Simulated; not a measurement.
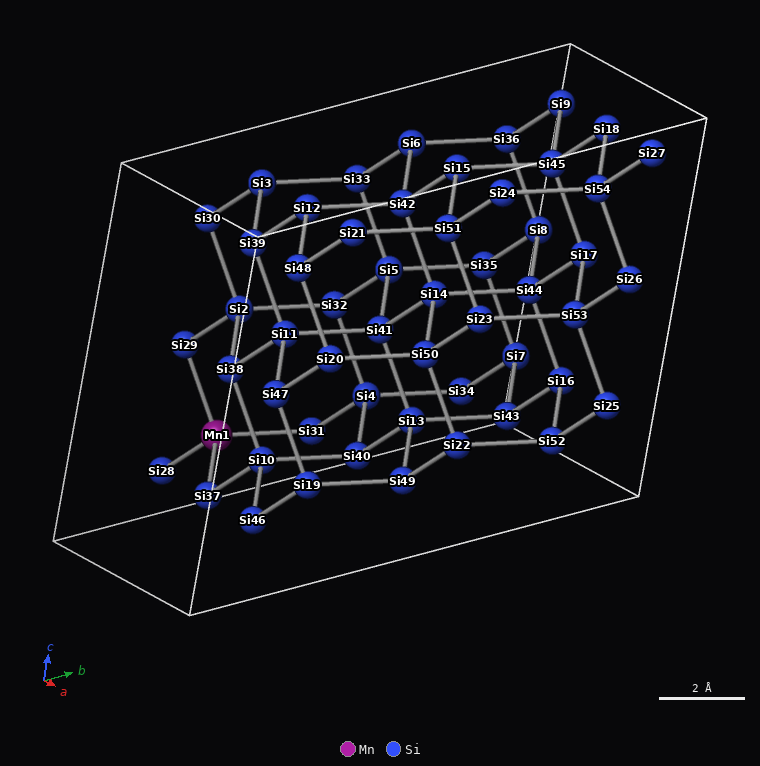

The input geometry (ball-and-stick view of the cell of the calculation, seen slightly off an axis; atoms are numbered from 1 in the order of the input). An atom can appear more than once, as a periodic image. Near neighbours in the periodic cell (some may lie outside the picture): Mn has 4 Si at 2.35 Å; Si has 4 Si at 2.35 Å; Si has 1 Mn at 2.35 Å and 3 Si at 2.35 Å.

# Field-gradient calculation of MnSi₅₃ (charge −2) (part 1 of 3)

System: MnSi₅₃ (defect cell, 54 atoms in the cell, total charge −2).
Method: DFT, PBE, dispersion d3bj, plane waves, PAW, spin-polarised.

The structure derives from an entry of the Crystallography Open Database. Figures and captions count atoms from 1; the log counts them from 0 in places.

### The program's output
```
Engine: dft, aarch64-unknown-linux-gnu
Pseudopotentials: kind: paw
Pseudopotential: Mn, paw, valence charge 15, recommended cutoff 420 eV (normal), Mn.paw
Pseudopotential: Si, paw, valence charge 4, recommended cutoff 420 eV (normal), Si.paw
Functional definition: PBE
  parameter kappa = 0.804
  parameter beta = 0.06672455060314922
  exchange = pbe_x(kappa = kappa, mu = beta*pi^2/3)
  correlation = pbe_c(beta = beta)
Crystal: 54 atoms, lattice volume = 1078.977 Å³
Basis set: ecut = 420 eV, 21187 PW (Γ), exchange–correlation on 160×160×160 points (8 copies of the dense FFT grid, shifted against one another)
Bands: 171, of which v1, the nominal top of the filled ones, is band 115 counted from 1 (114 counted from 0)
Symmetry: 24 space group operations
Space group: F-43m (ITA 216), of the structure as read, at distance tolerance 1.0e-4 Å
Magnetic group: BNS 216.74 (UNI 1576), of the structure as read, at distance tolerance 1.0e-4 Å
k-points: 3 of 8
Non-local potential: Mn, projectors of the file, l = 0: 3, l = 1: 2, l = 2: 3, l = 3: 1
Non-local potential: Si, projectors of the file, l = 0: 2, l = 1: 2, l = 2: 2
PAW form: soft (Blöchl's): semilocal exchange-correlation on the pseudo side does not see the compensation charge
PAW one-centre angular grid: Mn, 590 points (default); XC on 64 Gauss nodes
PAW one-centre angular grid: Si, 110 points (default); XC on 64 Gauss nodes
Initial density: superposition of atomic densities (chi_scale 0.1, normalization cell)
Starting moments: Σ|m| = 5 μB on 1 of 54 sites
Initial wavefunctions: pseudopotential atomic-orbital guess
Functional: x = pbe(κ = 0.804, μ = 0.2195149727645171), c = pbe(β = 0.06672455060314922)
SCF iter   1: F=—  HF=-37602.664104 eV  |F-HF|=—  |Δ(HF+E_count)|=         —  Δρ=3.40e-2 (↑3.40e-2 ↓2.45e-2)  dr2=2.29e1  dr2_m=2.89e0  M=2.976 μB ∫|m|=4.384 μB  β_m=0.30  ethr=3.10e-3  ⟨swp⟩=6.5  Hψ=4673  notcnv=0  defer=128
Mixer restart at iter 1: flushing history
preconditioner: auto → Resta (q_TF=auto, 2.107 Å⁻¹)  ε∞=5.5  [insulator: Δε(μ)=0.067 eV  Ē_g=7.909 eV  σ=0.010 eV  W_gap=0.76  n_scr=168 (ndim 8)  ℏωp=16.8 eV  f_vac=0.000  D(μ)=30.02/eV (n_scr^D=180)  ε∞_Penn≈5.5]
spin=Collinear: Resta preconditioning applied to the charge; magnetization (m = ρ↑ − ρ↓) channel mixes plain (no charge-response kernel on spin).
SCF iter   2: F=—  HF=-37599.104943 eV  |F-HF|=—  |Δ(HF+E_count)|=    3.56e0  Δρ=1.89e-2 (↑1.76e-2 ↓1.89e-2)  dr2=1.23e1  dr2_m=3.57e-1  M=4.244 μB ∫|m|=4.684 μB  β_m=0.49  ethr=3.10e-3  ⟨swp⟩=2.8  Hψ=1956  notcnv=0  defer=221
SCF iter   3: F=—  HF=-37598.401015 eV  |F-HF|=—  |Δ(HF+E_count)|=   7.04e-1  Δρ=1.98e-2 (↑1.98e-2 ↓9.06e-3)  dr2=5.04e0  dr2_m=1.26e0  M=2.851 μB ∫|m|=4.230 μB  β_m=0.50  ethr=3.10e-3  ⟨swp⟩=3.3  Hψ=1859  notcnv=0  defer=266
SCF iter   4: F=—  HF=-37597.329569 eV  |F-HF|=—  |Δ(HF+E_count)|=    1.07e0  Δρ=4.33e-3 (↑4.33e-3 ↓3.95e-3)  dr2=1.52e-1  dr2_m=1.49e-1  M=2.918 μB ∫|m|=4.235 μB  β_m=0.75  ethr=2.20e-3  ⟨swp⟩=2.5  Hψ=1748  notcnv=0  defer=268
SCF iter   5: F=—  HF=-37597.376548 eV  |F-HF|=—  |Δ(HF+E_count)|=   4.70e-2  Δρ=2.87e-3 (↑2.87e-3 ↓7.28e-4)  dr2=1.00e-1  dr2_m=1.29e-2  M=2.780 μB ∫|m|=4.113 μB  β_m=0.77  ethr=6.65e-5  ⟨swp⟩=3.0  Hψ=1794  notcnv=0  defer=280
SCF iter   6: F=—  HF=-37597.367669 eV  |F-HF|=—  |Δ(HF+E_count)|=   8.88e-3  Δρ=7.70e-4 (↑4.33e-4 ↓7.70e-4)  dr2=9.60e-3  dr2_m=2.56e-3  M=2.829 μB ∫|m|=4.131 μB  β_m=0.75  ethr=4.38e-5  ⟨swp⟩=3.0  Hψ=1842  notcnv=0  defer=280
SCF iter   7: F=—  HF=-37597.368613 eV  |F-HF|=—  |Δ(HF+E_count)|=   9.45e-4  Δρ=4.02e-4 (↑4.02e-4 ↓8.45e-5)  dr2=2.66e-3  dr2_m=3.00e-4  M=2.808 μB ∫|m|=4.113 μB  β_m=0.84  ethr=4.19e-6  ⟨swp⟩=3.0  Hψ=1912  notcnv=0  defer=264
SCF iter   8: F=—  HF=-37597.368939 eV  |F-HF|=—  |Δ(HF+E_count)|=   3.25e-4  Δρ=9.42e-5 (↑9.42e-5 ↓7.94e-5)  dr2=7.11e-5  dr2_m=7.01e-5  M=2.808 μB ∫|m|=4.109 μB  β_m=0.84  ethr=1.16e-6  ⟨swp⟩=2.2  Hψ=1772  notcnv=0  defer=264
SCF iter   9: F=—  HF=-37597.368982 eV  |F-HF|=—  |Δ(HF+E_count)|=   4.31e-5  Δρ=3.82e-5 (↑1.91e-5 ↓3.82e-5)  dr2=8.23e-6  dr2_m=7.26e-6  M=2.807 μB ∫|m|=4.106 μB  β_m=0.92  ethr=3.11e-8  ⟨swp⟩=2.2  Hψ=1422  notcnv=0  defer=264
SCF iter  10: F=—  HF=-37597.368985 eV  |F-HF|=—  |Δ(HF+E_count)|=   3.73e-6  Δρ=4.33e-6 (↑4.33e-6 ↓2.49e-6)  dr2=6.87e-7  dr2_m=4.05e-8  M=2.805 μB ∫|m|=4.104 μB  β_m=0.96  ethr=3.60e-9  ⟨swp⟩=2.2  Hψ=1726  notcnv=0  defer=264
SCF iter  11: F=—  HF=-37597.368986 eV  |F-HF|=—  |Δ(HF+E_count)|=   1.51e-7  Δρ=9.54e-7 (↑9.54e-7 ↓9.08e-7)  dr2=6.93e-8  dr2_m=2.33e-10  M=2.805 μB ∫|m|=4.104 μB  β_m=0.98  ethr=3.00e-10  ⟨swp⟩=2.0  Hψ=1398  notcnv=0  defer=264
SCF iter  12: F=—  HF=-37597.368986 eV  |F-HF|=—  |Δ(HF+E_count)|=   5.21e-8  Δρ=1.97e-6 (↑1.11e-6 ↓1.97e-6)  dr2=1.54e-7  dr2_m=2.10e-9  M=2.805 μB ∫|m|=4.104 μB  β_m=0.99  ethr=3.02e-11  ⟨swp⟩=2.0  Hψ=1423  notcnv=0  defer=264
SCF iter  13: F=-37597.368986 eV  HF=-37597.368986 eV  |F-HF|=1.54e-8  |Δ(HF+E_count)|=   5.25e-9  Δρ=5.90e-7 (↑4.11e-7 ↓5.90e-7)  dr2=1.63e-8  dr2_m=1.03e-10  M=2.805 μB ∫|m|=4.104 μB  ethr=3.02e-11  ⟨swp⟩=16.3  Hψ=8036  notcnv=0
SCF 1 converged in 13 iterations: F = -37597.368986 eV  dr2 = 1.63e-8
  greatest PAW one-centre occupation: 1.001 electrons in one spin orbital (limit 2), on the Mn atom at site 0 (counted from 0), in its partial waves of l = 1
```

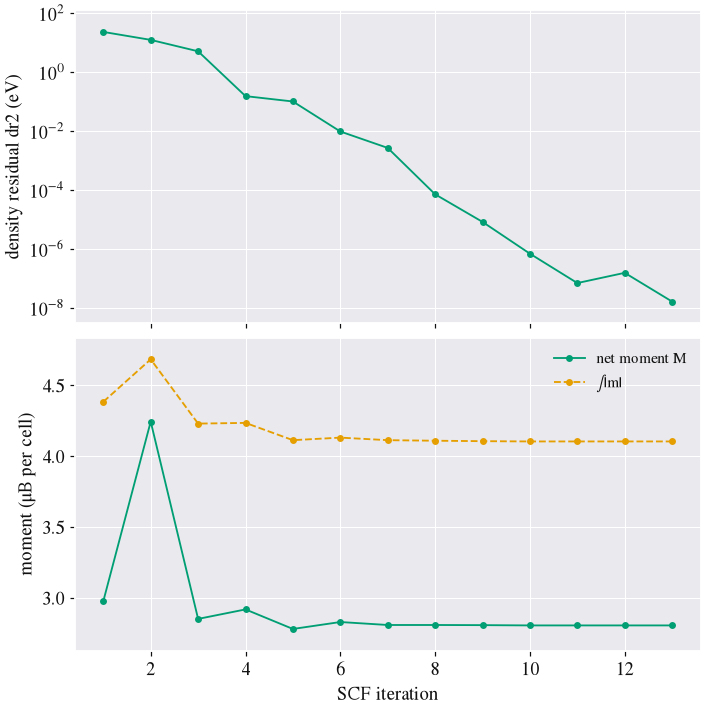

Convergence of the self-consistent field: density residual dr2 and magnetic moment against the SCF iteration. The residual comes down, with one marked jump up, by a factor of about 2, at step 12. The net moment goes from 3.0 to 2.8 μB per cell, with excursions between 2.8 and 4.2 on the way.

```
SCF converged after 13 iterations
Magnetization: 2.8054 μB (115.9027 up, 113.0973 down)
Absolute magnetization: 4.1096 μB (∫|ρ↑−ρ↓|, with the PAW one-centre terms)
Spin contamination: 0.8592 ħ² per cell (⟨S²⟩ above its minimum at these occupations)
Per-site moments (μB) at R_I (Å): [(2.796586155407544, 0.9693799064640485), (0.004306483663437697, 0.9693799064640485), (0.004306483663437367, 0.9693799064640485), (0.004306483663437661, 0.9693799064640485), (-0.0029539816866326696, 0.9693799064640487), (0.004306483663437768, 0.9693799064640487), (0.0043064836634373925, 0.9693799064640485), (0.004306483663437758, 0.9693799064640487), (-0.0024987353414218155, 0.9693799066579244), (0.004306483663436827, 0.9693799064640485), (-0.002953981686632546, 0.9693799064640487), (0.004306483663437747, 0.9693799064640487), (-0.0029539816866324614, 0.9693799064640487), (-0.002953981686632847, 0.9693799064640493), (-0.001328365080099889, 0.9693799065609864), (0.004306483663437878, 0.9693799064640487), (-0.0013283650800998343, 0.9693799065609864), (-0.001328365080099823, 0.9693799065609865), (0.004306483663436192, 0.9693799064640485), (0.004306483663437787, 0.9693799064640487), (-0.0024987353414216884, 0.9693799066579244), (0.004306483663437682, 0.9693799064640487), (-0.0013283650800999338, 0.9693799065609864), (-0.0013283650800998905, 0.9693799065609865), (-0.0024987353414219282, 0.9693799066579244), (-0.0013283650800997996, 0.9693799065609865), (-0.0024987353414218506, 0.9693799066579244), (-0.03675943970409651, 0.9693799064640485), (-0.03675943970409638, 0.9693799064640485), (0.0001171185892899231, 0.9693799065609867), (-0.036759439704096564, 0.9693799064640485), (-0.0024716614998634705, 0.9693799064640493), (-0.002471661499863434, 0.9693799064640489), (0.00011711858928986746, 0.9693799065609869), (-0.0024716614998634397, 0.9693799064640489), (0.00011711858928982814, 0.9693799065609869), (-0.03675943970409659, 0.9693799064640485), (-0.00247166149986341, 0.9693799064640493), (-0.002471661499863373, 0.9693799064640489), (-0.0024716614998635924, 0.9693799064640493), (-0.0025385277920217746, 0.9693799064640487), (-0.002471661499863437, 0.9693799064640493), (-0.002471661499863439, 0.9693799064640489), (-0.0024716614998634406, 0.9693799064640493), (-0.0022560408769478845, 0.9693799066579244), (0.00011711858929006287, 0.9693799065609869), (-0.0024716614998634384, 0.9693799064640489), (0.00011711858928983543, 0.9693799065609869), (-0.0024716614998636197, 0.9693799064640489), (-0.002471661499863413, 0.9693799064640493), (-0.0022560408769478992, 0.9693799066579244), (0.00011711858928996313, 0.9693799065609869), (-0.002256040876947924, 0.9693799066579244), (-0.0022560408769479057, 0.9693799066579244)]
Free energy (F): -37597.368986 eV
Harris-Foulkes:  -37597.368986 eV  (|F-HF|=1.54e-8)
Internal energy: -37597.360929 eV  (E = F + TS)
E sigma→0 (E₀):  -37597.364957 eV
Entropy (-TS):   -0.008056 eV (-0.149 meV/atom)
Fermi energy:    7.040190 eV
--- Per-component energies (eV) ---
  E_band       = -86.491569
  E_kinetic    = 2472.408640
  E_local      = -5083.361035  (includes V_loc(G=0)·N_el)
  E_nonlocal   = 1631.484695
  E_hartree    = 1988.143620
  E_xc         = -3058.486339
  E_vxc        = -2648.503350  (∫ρ·V_xc dr)
  E_paw        = -28481.812699  (= ΣΔE_a)
  E_vpaw       = -434.798097  (= ΣTr[D̂ρ^β])
  E_aug_tail   = 0.000307  (compensation charges beyond the density's cutoff)
  E_ewald      = -7048.631806
  E_disp       = -17.106313  (pairwise vdW)
  E_smearing   = -0.008056  (= −TS)
  E_closure    = -0.000000  (closes the sum)
  E_deformation_potential = -25.349149  (in the stress; not in F)
  Σ components = -37597.368986   (vs F -37597.368986, Δ=0.00e0)
--- Forces (eV/Å), atoms counted from 1 ---
  atom   1  Mn     0.00000000    -0.00000000     0.00000000
  atom   2  Si    -0.05092675    -0.05092675    -0.14276776
  atom   3  Si     0.05092675     0.05092675    -0.14276776
  atom   4  Si    -0.05092675    -0.14276776    -0.05092675
  atom   5  Si     0.03890396    -0.03890396    -0.03890396
  atom   6  Si     0.14276776     0.05092675    -0.05092675
  atom   7  Si     0.05092675    -0.14276776     0.05092675
  atom   8  Si     0.14276776    -0.05092675     0.05092675
  atom   9  Si     0.00954937    -0.00954937    -0.00954937
  atom  10  Si    -0.14276776    -0.05092675    -0.05092675
  atom  11  Si    -0.03890396     0.03890396    -0.03890396
  atom  12  Si     0.05092675     0.14276776    -0.05092675
  atom  13  Si    -0.03890396    -0.03890396     0.03890396
  atom  14  Si     0.03890396     0.03890396     0.03890396
  atom  15  Si    -0.00000000     0.00000000    -0.00831913
  atom  16  Si     0.05092675    -0.05092675     0.14276776
  atom  17  Si    -0.00000000    -0.00831913     0.00000000
  atom  18  Si     0.00831913     0.00000000    -0.00000000
  atom  19  Si    -0.14276776     0.05092675     0.05092675
  atom  20  Si    -0.05092675     0.14276776     0.05092675
  atom  21  Si    -0.00954937     0.00954937    -0.00954937
  atom  22  Si    -0.05092675     0.05092675     0.14276776
  atom  23  Si    -0.00831913     0.00000000     0.00000000
  atom  24  Si    -0.00000000     0.00831913     0.00000000
  atom  25  Si    -0.00954937    -0.00954937     0.00954937
  atom  26  Si    -0.00000000     0.00000000     0.00831913
  atom  27  Si     0.00954937     0.00954937     0.00954937
  atom  28  Si     0.03806743     0.03806743     0.03806743
  atom  29  Si    -0.03806743    -0.03806743     0.03806743
  atom  30  Si     0.00000000    -0.00000000     0.11570305
  atom  31  Si    -0.03806743     0.03806743    -0.03806743
  atom  32  Si    -0.04241584     0.02017428     0.02017428
  atom  33  Si    -0.02017428     0.04241584     0.02017428
  atom  34  Si     0.00000000     0.11570305     0.00000000
  atom  35  Si    -0.02017428     0.02017428     0.04241584
  atom  36  Si    -0.11570305    -0.00000000     0.00000000
  atom  37  Si     0.03806743    -0.03806743    -0.03806743
  atom  38  Si     0.02017428    -0.04241584     0.02017428
  atom  39  Si     0.04241584    -0.02017428     0.02017428
  atom  40  Si     0.02017428     0.02017428    -0.04241584
  atom  41  Si     0.00000000    -0.00000000     0.00000000
  atom  42  Si    -0.02017428    -0.02017428    -0.04241584
  atom  43  Si     0.04241584     0.02017428    -0.02017428
  atom  44  Si    -0.02017428    -0.04241584    -0.02017428
  atom  45  Si     0.01513121    -0.01513121    -0.01513121
  atom  46  Si     0.11570305    -0.00000000     0.00000000
  atom  47  Si     0.02017428    -0.02017428     0.04241584
  atom  48  Si     0.00000000    -0.11570305    -0.00000000
  atom  49  Si     0.02017428     0.04241584    -0.02017428
  atom  50  Si    -0.04241584    -0.02017428    -0.02017428
  atom  51  Si    -0.01513121     0.01513121    -0.01513121
  atom  52  Si     0.00000000    -0.00000000    -0.11570305
  atom  53  Si    -0.01513121    -0.01513121     0.01513121
  atom  54  Si     0.01513121     0.01513121     0.01513121
  max |Σ_I F_I| component: 1.11e-16 eV/Å
--- Stress (GPa, compression-positive) ---
       -1.139601       0.000000      -0.000000
        0.000000      -1.139601       0.000000
       -0.000000       0.000000      -1.139601
  P = ⅓ Tr σ = -1.1396 GPa (-11.396 kbar)
```

Run time: the run behind this (54 atoms in its input) took 61 s of wall time on 4 threads of Arm Neoverse V1, with a peak memory of 4.1 GiB. The command was `dft run input.yaml --threads 4 --pin off --max-ram 8192MiB --backend cpu --events-out ev --progress --plain --runs-dir out`. The host was shared with other jobs. The program was a development build.
